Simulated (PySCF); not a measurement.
# CH2N (SMILES C=[N]) at USVWN5/STO-3G

What is the energy change on altering one bond length of CH2N at USVWN5/STO-3G? The job is set up through a Python script.

The results are computed with PySCF 2.14.0.

9 further runs of the same task are left out: 1 that didn't finish, 8 set aside as unsound or not needed.

### 1 The molecule

The species is CH2N (4 atoms), meant as a doublet with charge 0. As SMILES, `C=[N]`. The shape is that of a GFN2-xTB optimisation.

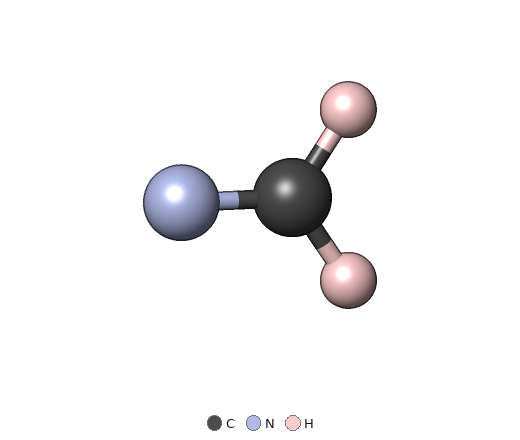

Viewed from a chosen angle; carbon dark grey, nitrogen light blue, hydrogen pink.

### 2 The energy at USVWN5/STO-3G

input.py

```python
# C=[N]
from pyscf import gto, dft

molecule = gto.M(
    atom=[
    ('C', (0.002710, 0.001910, -0.000060)),
    ('N', (0.728320, 0.589110, 0.775720)),
    ('H', (-0.865040, 0.458820, -0.492030)),
    ('H', (0.134020, -1.049840, -0.283630)),
],
    verbose=3,
    basis='sto-3g',
    charge=0,
    spin=1,
    max_memory=1860,
)

mf = dft.UKS(molecule, xc='svwn')
mf.grids.level = 5
mf.conv_tol = 1e-10
mf.kernel()
if not mf.converged:
    mf = mf.newton().run(mf.mo_coeff, mf.mo_occ)

e_final = mf.e_tot
print(f'total energy: {e_final:.8f} hartree')
```

The run is started by

```console
$ OMP_NUM_THREADS=1 python input.py
```

The log of the run:

```text
converged SCF energy = -91.9240698481743  <S^2> = 0.75602679  2S+1 = 2.0060177
total energy: -91.92406985 hartree
```

Run time: 1.9 s. Hardware: 1 thread of Arm Neoverse V1, shared host; peak memory 0.13 GiB.

### 3 The distorted shape

input.py

```python
from pyscf import gto, dft

mol = gto.M(
    atom='''
C     -0.360095    -0.291690    -0.387950
N      0.728320     0.589110     0.775720
H     -1.227845     0.165220    -0.879920
H     -0.228785    -1.343440    -0.671520
''',
    spin=1,
    verbose=4,
    max_memory=1860,
    basis='sto-3g',
)

myscf = dft.UKS(mol, xc='svwn')
myscf.grids.level = 5
myscf.conv_tol = 1e-10
myscf.kernel()
if not myscf.converged:
    myscf = myscf.newton().run(myscf.mo_coeff, myscf.mo_occ)

e_tot = myscf.e_tot
print('E(%s) = %.9f' % ('SVWN5', e_tot))
```

The run is started by

```console
$ OMP_NUM_THREADS=1 python input.py
```

The log of the run:

```text
PySCF version 2.14.0

[INPUT] num. atoms = 4
[INPUT] num. electrons = 15
[INPUT] charge = 0
[INPUT] spin (= nelec alpha-beta = 2S) = 1
[INPUT] symmetry False subgroup None
[INPUT] Mole.unit = angstrom
[INPUT] Symbol           X                Y                Z      unit          X                Y                Z       unit  Magmom
[INPUT]  1 C     -0.360095000000  -0.291690000000  -0.387950000000 AA   -0.680480928825  -0.551214213274  -0.733119250025 Bohr   0.0
[INPUT]  2 N      0.728320000000   0.589110000000   0.775720000000 AA    1.376325331043   1.113256557243   1.465898349348 Bohr   0.0
[INPUT]  3 H     -1.227845000000   0.165220000000  -0.879920000000 AA   -2.320290773417   0.312220550301  -1.662807811527 Bohr   0.0
[INPUT]  4 H     -0.228785000000  -1.343440000000  -0.671520000000 AA   -0.432340991409  -2.538733664786  -1.268988887168 Bohr   0.0

nuclear repulsion = 21.1382436055855
number of shells = 8
number of NR pGTOs = 36
number of NR cGTOs = 12
basis = sto-3g
ecp = {}

******** <class 'pyscf.dft.uks.UKS'> ********
method = UKS
initial guess = minao
damping factor = 0
level_shift factor = 0
DIIS = <class 'pyscf.scf.diis.CDIIS'>
diis_start_cycle = 1
diis_space = 8
diis_damp = 0
SCF conv_tol = 1e-10
SCF conv_tol_grad = None
SCF max_cycles = 50
direct_scf = True
direct_scf_tol = 1e-13
number electrons alpha = 8  beta = 7
XC library pyscf.dft.libxc version 7.0.0
    S. Lehtola, C. Steigemann, M. J.T. Oliveira, and M. A.L. Marques.,  SoftwareX 7, 1–5 (2018)
XC functionals = svwn
    P. A. M. Dirac.,  Math. Proc. Cambridge Philos. Soc. 26, 376 (1930)
    F. Bloch.,  Z. Phys. 57, 545 (1929)
    S. H. Vosko, L. Wilk, and M. Nusair.,  Can. J. Phys. 58, 1200 (1980)
radial grids:
    Treutler-Ahlrichs [JCP 102, 346 (1995); DOI:10.1063/1.469408] (M4) radial grids

becke partition: Becke, JCP 88, 2547 (1988); DOI:10.1063/1.454033
pruning grids: <function nwchem_prune>
grids dens level: 5
symmetrized grids: False
atomic radii adjust function: <function treutler_atomic_radii_adjust>
small_rho_cutoff = 0
Set gradient conv threshold to 1e-05
tot grids = 132176
init E= -91.5373362415716
[... the frontier-level lines of each cycle are left out ...]

cycle= 1 E= -91.7468071458241  delta_E= -0.209  |g|= 0.229  |ddm|= 1.81
cycle= 2 E= -90.8534847768682  delta_E= 0.893  |g|= 0.869  |ddm|= 1.61
cycle= 3 E= -91.7264305276952  delta_E= -0.873  |g|= 0.314  |ddm|= 1.65
cycle= 4 E= -91.6418432967885  delta_E= 0.0846  |g|= 0.447  |ddm|= 0.212
cycle= 5 E= -91.7246804952017  delta_E= -0.0828  |g|= 0.308  |ddm|= 0.19
cycle= 6 E= -91.7529173981716  delta_E= -0.0282  |g|= 0.242  |ddm|= 0.118
cycle= 7 E= -91.7977505378071  delta_E= -0.0448  |g|= 0.0572  |ddm|= 0.412
cycle= 8 E= -91.8014073208072  delta_E= -0.00366  |g|= 0.0101  |ddm|= 0.159
cycle= 9 E= -91.8016035089162  delta_E= -0.000196  |g|= 0.00997  |ddm|= 0.0643
cycle= 10 E= -91.8016699743276  delta_E= -6.65e-05  |g|= 0.00473  |ddm|= 0.011
cycle= 11 E= -91.8016885893011  delta_E= -1.86e-05  |g|= 0.000126  |ddm|= 0.00703
cycle= 12 E= -91.8016886105993  delta_E= -2.13e-08  |g|= 4.81e-05  |ddm|= 0.000596
cycle= 13 E= -91.8016886128742  delta_E= -2.27e-09  |g|= 8.68e-06  |ddm|= 8.25e-05
cycle= 14 E= -91.8016886130592  delta_E= -1.85e-10  |g|= 9.67e-07  |ddm|= 5.69e-05
cycle= 15 E= -91.8016886130591  delta_E= 7.11e-14  |g|= 1.12e-06  |ddm|= 4.36e-06
Extra cycle  E= -91.8016886130391  delta_E= 1.99e-11  |g|= 5.13e-06  |ddm|= 8.81e-06
converged SCF energy = -91.8016886130391  <S^2> = 1.3004655  2S+1 = 2.4903538
E(SVWN5) = -91.801688613
```

Run time: 2.4 s. Hardware: 1 thread of Arm Neoverse V1, shared host; peak memory 0.13 GiB.

### 4 What came out

At USVWN5/STO-3G:

| quantity | value |
| --- | --- |
| first shape: total energy | -91.92407 Eh |
| first shape: dipole moment | 1.99 D |
| first shape: HOMO energy (highest over α and β) | -3.50 eV |
| first shape: LUMO energy (lowest over α and β) | -1.41 eV |
| first shape: ⟨S²⟩ | 0.756 |
| distorted shape: total energy | -91.80169 Eh |
| distorted shape: dipole moment | 1.29 D |
| distorted shape: HOMO energy (highest over α and β) | -3.43 eV |
| distorted shape: LUMO energy (lowest over α and β) | -0.47 eV |
| distorted shape: ⟨S²⟩ | 1.300 |
| energy change with the C1–N2 bond stretched from 1.214 to 1.821 Å | 3.330 eV |

In words: With the C1–N2 bond stretched from 1.214 to 1.821 Å the energy rises by 3.33 eV (77 kcal/mol). The first shape isn't relaxed at this level, so the change isn't measured from a minimum. The minimal basis adds a large error of its own. ⟨S²⟩ (distorted shape) is 1.30 where a pure doublet has 0.75: the reference is spin-contaminated. Mulliken charges (distorted shape) run from -0.17 on C1 to +0.10 on H3.
